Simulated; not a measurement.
# Charge state −1 of V_Ga-H in GaN (P6_3mc), part 2 of 2

How does the lattice of GaN (P6_3mc) respond to V_Ga-H at charge −1, and which states lie at the filling edge? The model is a cell of 72 host atoms with 1 Ga taken out and 1 H put in.

Plane-wave PAW DFT, r2SCAN; relaxation and single points of a defect supercell at fixed charge in a uniform background.

So far: Starting point; Relaxation, r2SCAN.

### 2. Relaxation, r2SCAN (continued)

Level of this step: plane-wave PAW DFT, r2SCAN; relaxation of all atoms of a defect supercell at fixed charge in a uniform background; PAW set soft_1.

The steps of the relaxation:

```
step  energy less that of the first step (eV)  largest force component (eV/Å)
   1                                   0.0000                          2.2169
   2                                  -1.7791                          0.9674
   3                                  -2.3067                          0.3853
   4                                  -2.3126                          0.1796
   5                                  -2.3216                          0.0762
   6                                  -2.3218                          0.0227
   7                                  -2.3217                          0.0230
   8                                  -2.3218                          0.0226
   9                                  -2.3216                          0.0244
  10                                  -2.3218                          0.0045
```

Relaxation steps 7, 9 were tried and not accepted.

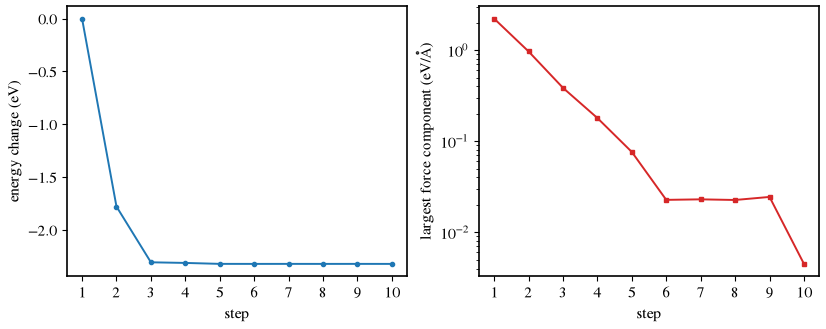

Energy and largest force along the relaxation.

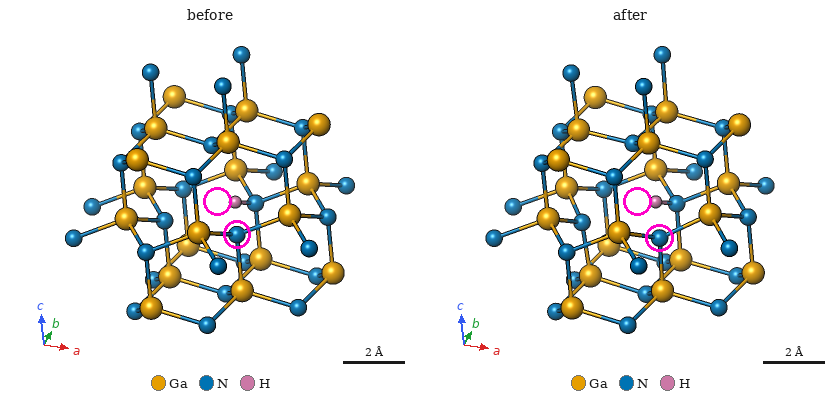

Before and after: the atoms that start within 5 Å of the centre. N34, which moves most, is ringed if it is among them. A ring with no atom in it marks the empty centre.

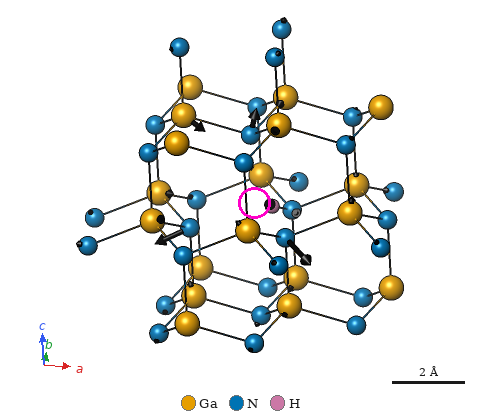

Displacements in the relaxation from the typed sites near the centre, exaggerated; the longest in the cell stands for 0.19 Å. A ring marks the centre wherever it is empty.

The atoms that moved most (Å, from the sites as typed, ahead of the random displacement):

```
atom      dx      dy      dz  length
 N34   0.161  -0.086  -0.065   0.194
 N11  -0.109  -0.055  -0.053   0.133
 N39   0.019   0.012   0.083   0.086
Ga13   0.049   0.025  -0.046   0.072
 H72  -0.045   0.045  -0.005   0.063
 N42  -0.009   0.040  -0.023   0.047
Ga36  -0.030   0.022  -0.025   0.045
 Ga2   0.002   0.041  -0.005   0.041
```

The largest force component ends at 0.0045 eV/Å, within the tolerance of 0.02 eV/Å. The energy fell by 2.32 eV, counted from the randomly displaced start.

Neighbours of the ideal centre at the end:

```
atom  distance (Å)
 H72         0.963
 N42         1.992
 N39         2.038
 N11         2.078
 N34         2.138
Ga13         3.109
Ga36         3.136
Ga10         3.145
 Ga2         3.146
Ga44         3.150
 Ga9         3.158
Ga26         3.175
Ga57         3.177
Ga40         3.182
Ga65         3.182
Ga33         3.184
```

Neighbours of the added atoms: H72: N42 1.03, Ga41 2.44, Ga40 2.48 Å.

### 3. Single point

The relaxed structure is kept and the sampling changed to a 2×2×2 shifted mesh. This run also reports how far each state near the gap is spread, and the spin density at the nuclei.

The sampling is now a 2×2×2 shifted mesh.

qm1_M1.point/input.yaml reads:

```yaml
crystal:
  checkpoint: "../qm1_M1.relax.run"
  host: checkpoint
total_charge: -1
basis:
  ecutwfc: 500
  xc_grid: 2
hamiltonian:
  xc: r2scan
  pseudopotentials: { kind: paw, paw: { folder: soft_1 } }
kpoints:
  mp_grid: { grid: [2, 2, 2], shift: [0.5, 0.5, 0.5] }
magnetization:
  spin_polarized: true
  initial_magnetization: 1
  spin_locking: { lock_magnetization: hard }
scf:
  occupations: { method: fermi_dirac, width: 0.01 }
  max_iter: 80
output:
  forces: true
  eigenvalues: true
  charged_corrections:
    epsilon: [5.83, 5.83, 6.02]
    static_epsilon: [10.1, 10.1, 11.19]
    defect_position: [0.444444, 0.555556, 0.499553]
  eigenstates: { localisation: true }
  populations: true
  efg: {}
  band_densities: [{ bands: [v1, v1] }, { bands: [c1, c1] }]
  write_density: true
  write_potential: true
  volumetric_format: npy
  elf: true
checkpoint:
  read: "../qm1_M1.relax.run"
  write: "../qm1_M1.point.run"
  compress: false
  write_wavefunctions: false
  write_every: 100000
```

The run is started by

```
$ dft run input.yaml --threads 4 --pin off --max-ram 15073MiB --backend cpu --events-out ev --progress --plain --runs-dir out
```

Numbers of over 12 decimals in the logs are rounded to 6 here.

The log of the run:

```text
[...]
crystal.checkpoint: the structure is that of <dir>, a `relax` run, at its step 10: its result, under r2scan at a charge of -1 e; 72 atoms read, 0 with a starting moment; crystal.structure_sha256 for this input is
[...]
Crystal: 72 atoms, lattice volume = 818.845 Å³
Basis set: ecut = 500 eV, 20899 PW (Γ), exchange–correlation on 144×144×160 points (8 copies of the dense FFT grid, shifted against one another)
Bands: 391, of which v1, the nominal top of the filled ones, is band 319 counted from 1 (318 counted from 0)
Symmetry: 1 space group operations
[...]
k-points: 4 of 8 (time reversal used)
[...]
Stability of the state it starts from, as read at its close in the collinear treatment: not read, because the mixer in use, unlike msr1, does not test its closes by its own steps (another_mixer); its run was given moments
Starting moments: Σ|m| = 1 μB on 72 of 72 sites; this step starts from the density that it was given
[...]
SCF iter  13: F=-146560.935310 eV  HF=-146560.935310 eV  |F-HF|=5.62e-9  |Δ(HF+E_count)|=   1.68e-8  Δρ=8.42e-7 (↑8.25e-7 ↓8.42e-7)  dr2=1.08e-8  dr2_τ=9.93e-11  dr2_m=2.09e-10  M=1.000 μB ∫|m|=1.208 μB  ethr=1.57e-11  ⟨swp⟩=7.5  Hψ=16109  notcnv=0
SCF 1 converged in 13 iterations: F = -146560.935310 eV  dr2 = 1.08e-8
[...]
this state was not tested for a lower state beside it, because the mixer in use, unlike msr1, does not test its closes by its own steps (another_mixer; see scf.mixing.algorithm and scf.lower_state_search)
SCF converged after 13 iterations
Magnetization: 1.0000 μB (319.0000 up, 318.0000 down)
Absolute magnetization: 1.2092 μB (∫|ρ↑−ρ↓|, with the PAW one-centre terms)
[...]
Per-site moments (μB) at R_I (Å): [(-3.605554672824466e-5, 0.800467), (0.000298763, 0.773546), (0.00118981, 0.800129), [... 69 left out ...]
Free energy (F): -146560.935310 eV
[...]
Internal energy: -146560.935310 eV  (E = F + TS)
E sigma→0 (E₀):  -146560.935310 eV
Fermi energy:    9.876174 (↑ 10.953648, ↓ 9.876174) eV
[...]
--- Forces (eV/Å), atoms counted from 1 ---
  atom   1  Ga     0.00576203     0.00516990     0.00192862
  atom   2  Ga     0.03248065    -0.05768768     0.02965174
  [... 7 atoms left out ...]
  atom  10  Ga    -0.03553778     0.01164023     0.02020247
  atom  11  N     -0.05291117    -0.02149022    -0.00567362
  [... 1 atom left out ...]
  atom  13  Ga     0.00393476     0.00916715     0.00848310
  [... 20 atoms left out ...]
  atom  34  N      0.05914693    -0.02813555    -0.02860568
  [... 1 atom left out ...]
  atom  36  Ga     0.00369456    -0.00328471    -0.00292462
  [... 2 atoms left out ...]
  atom  39  N     -0.05174170     0.01296377     0.05647203
  [... 2 atoms left out ...]
  atom  42  N      0.01431273    -0.05779434     0.03144926
  [... 1 atom left out ...]
  atom  44  Ga    -0.01078812    -0.00208150    -0.00252910
  [... 27 atoms left out ...]
  atom  72  H      0.04518553     0.09747053    -0.01441751
  max |Σ_I F_I| component: 7.66e-3 eV/Å
--- PAW observables at the nuclei: V_zz in 10²¹ V/m², potentials from the cell's mean, atoms counted from 1 ---
  [... 2 lines on atoms farther from the defect left out ...]
  atom   2  Ga V_zz =    -5.747043   η = 0.1340   by run symmetry: allowed
            electrostatic potential = -4135.125766 V   contact ρ = 191345.331576 e/Å³   contact ρ_s (e/Å³): all electrons -0.266176, valence -0.261540
  [... 14 lines on atoms farther from the defect left out ...]
  atom  10  Ga V_zz =    -5.532542   η = 0.2269   by run symmetry: allowed
[...]
atom  11  N  V_zz =    -1.857331   η = 0.2216   by run symmetry: allowed
[...]
atom  13  Ga V_zz =    -6.390849   η = 0.3266   by run symmetry: allowed
[...]
atom  34  N  V_zz =    +3.956051   η = 0.1080   by run symmetry: allowed
[...]
atom  36  Ga V_zz =    -6.427727   η = 0.1790   by run symmetry: allowed
[...]
atom  39  N  V_zz =    -3.429178   η = 0.0418   by run symmetry: allowed
[...]
atom  42  N  V_zz =    +1.870678   η = 0.1003   by run symmetry: allowed
[...]
atom  44  Ga V_zz =    -6.185090   η = 0.0881   by run symmetry: allowed
[...]
atom  72  H  V_zz =    +3.123847   η = 0.0127   by run symmetry: allowed
[...]
F Makov-Payne    = n/a  (the rows are of the electrons' constant alone; dft place-levels tells what screens the charge)
[...]
--- Band table (eV; the first three rows and the last of 8) ---
[...]
[... further k-points left out ...]
--- Löwdin populations: 72 sites ---
  site symbol       q [e]    m [muB]
     0     Ga     12.1601    -0.0003
     1     Ga     12.1594    -0.0090
  [... 7 atoms left out ...]
     9     Ga     12.1678    -0.0124
    10      N      5.8080     0.2284
  [... 1 atom left out ...]
    12     Ga     12.1640    -0.0022
  [... 20 atoms left out ...]
    33      N      5.6715     0.6173
  [... 1 atom left out ...]
    35     Ga     12.1668    -0.0041
  [... 2 atoms left out ...]
    38      N      5.8512     0.0742
  [... 2 atoms left out ...]
    41      N      5.7840     0.0039
  [... 1 atom left out ...]
    43     Ga     12.1736    -0.0023
  [... 27 atoms left out ...]
    71      H      0.6795    -0.0019
  spilling = 0.001853 (of n_electrons = 637.000000)
--- Band densities, each state counted as filled ---
  window                                       electrons  max residual (eV)  cut levels
  bands: [v1, v1]                    1.000000 + 1.000000             2.0e-4           0
  bands: [c1, c1]                    1.000000 + 1.000000             6.2e-5           0
```

The job ended after 7.2 min (4 threads of Arm Neoverse V2, shared host; peak memory 7.9 GiB; 27 min of CPU time).

The column dr2 measures how far the density is from self-consistency, as an energy; F and HF (Harris–Foulkes) agree once it is small.

Under r2SCAN at a 2×2×2 shifted mesh the largest force component on this structure is 0.10 eV/Å.

From eigenstates.tsv, first k-point; energies on the run's zero. The participation number counts the atoms that a state is spread over, of 72; bands count from 0.

```
spin  band  energy (eV)  occupation  participation  largest share on  share
down   312        8.566        1.00           45.4               N32   0.04
down   313        8.597        1.00           37.0               N11   0.06
down   314        8.744        1.00           41.4               N11   0.06
down   315        8.833        1.00           41.9               N39   0.05
down   316        9.107        1.00            9.4               N11   0.25
down   317        9.677        1.00            4.9               N39   0.38
down   318       10.080        0.00            3.8               N34   0.48
down   319       13.083        0.00           68.1               N24   0.02
down   320       13.835        0.00           60.5               N62   0.03
down   321       13.928        0.00           60.4               N35   0.03
down   322       14.126        0.00           63.6              Ga25   0.02
  up   313        8.543        1.00           43.4               N32   0.04
  up   314        8.583        1.00           40.0               N39   0.06
  up   315        8.720        1.00           39.6               N11   0.07
  up   316        8.828        1.00           38.8               N11   0.07
  up   317        9.032        1.00            7.4               N11   0.34
  up   318        9.444        1.00            3.6               N39   0.51
  up   319       13.064        0.00           68.2               N24   0.02
  up   320       13.813        0.00           60.1               N62   0.02
  up   321       13.902        0.00           60.0               N35   0.03
  up   322       14.123        0.00           63.5              Ga25   0.02
  up   323       14.160        0.00           62.6              Ga69   0.02
```

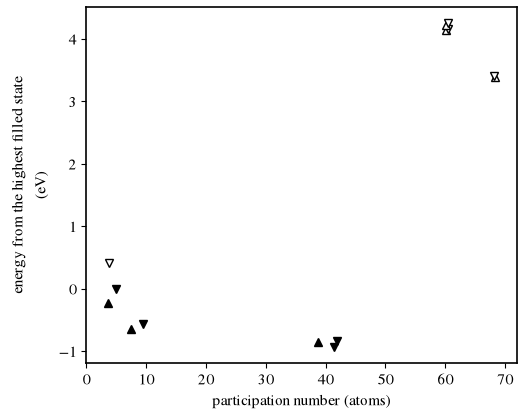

States next to the filling edge at the first k-point: energy against spread. Filled marks are occupied, open marks empty; triangles up and down are the spins.

Under r2SCAN at the first k-point of a 2×2×2 shifted mesh, the highest filled state is spin down, spread over 5 of 72 atoms, and the lowest empty one, 0.40 eV above it, is spin down, spread over 4 of 72 atoms.

Valence electrons by atom (Löwdin), nearest atoms first, with the excess over far atoms of the same element, which can also hold differences between inequivalent host sites (the log counts sites from 0):

```
atom  distance from the centre (Å)  electrons  excess
 H72                          0.96      0.679       -
 N42                          1.99      5.784  -0.043
 N39                          2.04      5.851   0.024
 N11                          2.08      5.808  -0.019
 N34                          2.14      5.671  -0.155
Ga13                          3.11     12.164   0.005
Ga36                          3.14     12.167   0.008
Ga10                          3.15     12.168   0.009
```

The largest moments in the atoms' spheres: N34 0.43, N11 0.16, N58 0.08, N39 0.05, N27 0.02, N35 0.01 μB.

Isotropic hyperfine couplings from the contact spin densities (Fermi contact term with core polarisation, no dipolar part), the largest:

```
atom  isotope  distance from the centre (Å)  contact spin density (e/Å³)  A (MHz)
Ga57     69Ga                          3.18                       -0.757   -120.7
Ga26     69Ga                          3.18                       -0.568    -90.6
Ga33     69Ga                          3.18                       -0.549    -87.5
Ga10     69Ga                          3.15                       -0.453    -72.2
 Ga2     69Ga                          3.15                       -0.266    -42.4
 Ga9     69Ga                          3.16                       -0.256    -40.7
 N34      14N                          2.14                        0.764     36.6
Ga49     69Ga                          5.51                       -0.108    -17.1
 N11      14N                          2.08                        0.278     13.3
Ga44     69Ga                          3.15                      -0.0785    -12.5
```

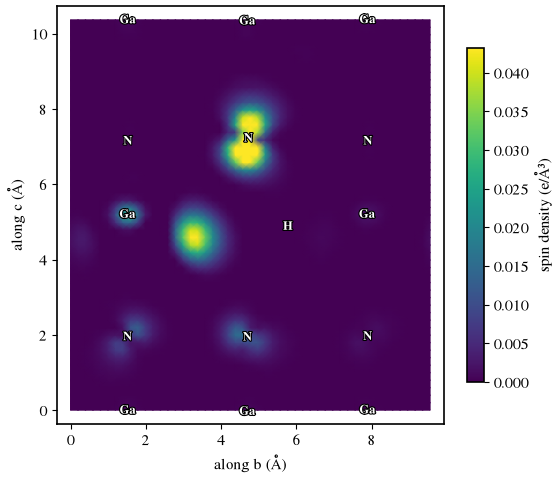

Spin density in the bc plane at fractional x = 0.444, through the centre, with atoms of Ga and N and H within 0.45 Å of it.

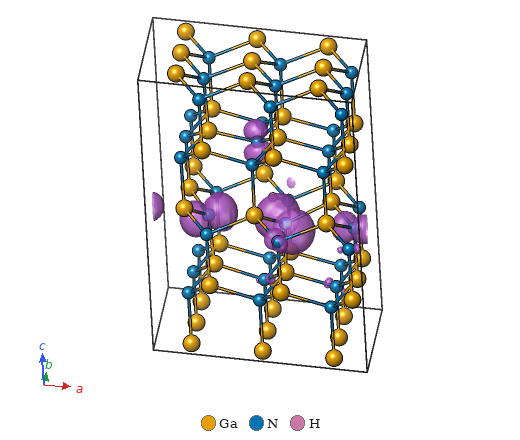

Surface of spin density = 0.019 e/Å³, which holds about 70 % of the integral of its size.

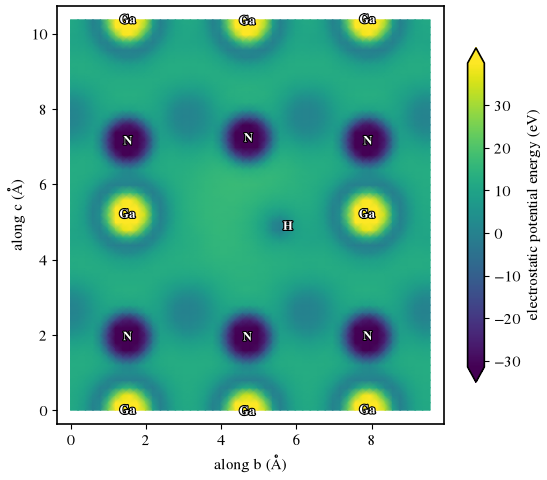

Electrostatic potential energy in the bc plane at fractional x = 0.444, through the centre, with atoms of Ga and N and H within 0.45 Å of it. With pseudopotentials it is smooth inside the atoms' cores, unlike the true potential.

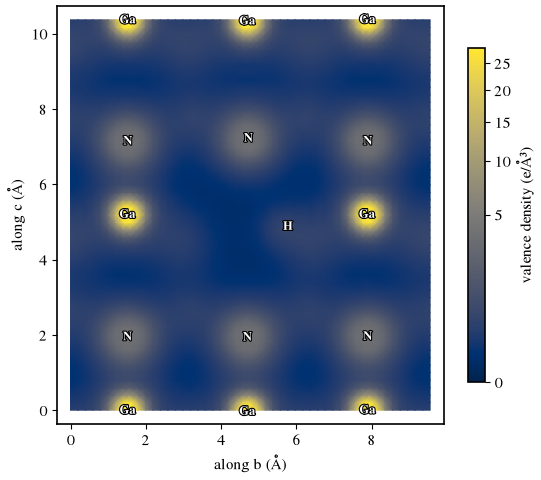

Valence density in the bc plane at fractional x = 0.444, through the centre, with atoms of Ga and N and H within 0.45 Å of it. It is the smooth field of the valence electrons, not physical close to the nuclei. The colour scale is stretched toward low values.

From the caveats of place-levels on the r2SCAN run of this state at a 2×2×2 shifted mesh, each cut to its opening words:

- charge −1 (1 μB): it parts from the run at its places by a charge that spreads by about 2.7 Å along one vector (1.8 Å or more is wide), by its potential at epsilon [5.83, 5.83, [...]
- charge −1 (1 μB): flagged: stability check not made

### 4. Results

```
charge                                                                 : −1
total moment                                                           : 1.00 μB, locked in the input
energy gained in the first finished relaxation of this state as set up : 2.32 eV, from the start as set up
largest displacement from the places given at the start                : 0.19 Å
atoms nearest to the centre                                            : H 0.96, N 1.99, N 2.04, N 2.08, N 2.14, Ga 3.11, Ga 3.14, Ga 3.15, Ga 3.15, Ga 3.15, Ga 3.16 Å
correction by place-levels, image charge and alignment (r2SCAN)        : 0.50 eV
highest filled state at the first k-point                              : spin down, spread over 5 of 72 atoms
lowest empty state at the first k-point                                : 0.40 eV above it, spin down, spread over 4 of 72 atoms
largest moment in an atom's sphere                                     : 0.43 μB on N34
largest contact hyperfine coupling                                     : -121 MHz (69Ga, Ga57)
```

**Reading.** At charge −1 the cell relaxes by 2.32 eV from its start (a figure that depends in part on that start) in its first finished relaxation; after the last one (r2SCAN) atoms stand up to 0.19 Å from the places given at the start; at the first k-point the highest filled state is spread over 5 of 72 atoms and the lowest empty one lies 0.40 eV above it. place-levels (r2SCAN) holds charge −1 at 1 μB, and puts (0/−1) at 0.80 eV and (−1/−2) at 1.38 eV above the valence top, with a gap of 2.35 eV. The energy fell by 2.322 eV from the randomly displaced start; against the sites as typed, N34 ends farthest off, by 0.19 Å. Against a neutral run at the same places, place-levels reads the difference in charge as wide (2.67 Å where it is widest against the cell, wide from 1.80 Å); the carrier so read can be that of either run. What this leaves open: r2SCAN makes the gap too small and tends to spread out bound carriers.

[Logs are printed without paths, hosts, clocks, repeated set-up lines and the standing remarks that a program may print on its own settings, such as how far it seeks lower states.]

[Hosts, paths, dates, database ids (printed as entryN), source tags and the programs' standing remarks are cut or masked in the printed files.]

[A defect's name tells the site on which it was built; relaxed atoms can leave that site.]

[For some hosts the program warned that the k-mesh of the response run may be too coarse for force constants and the static dielectric constant; such warnings are not shown here.]
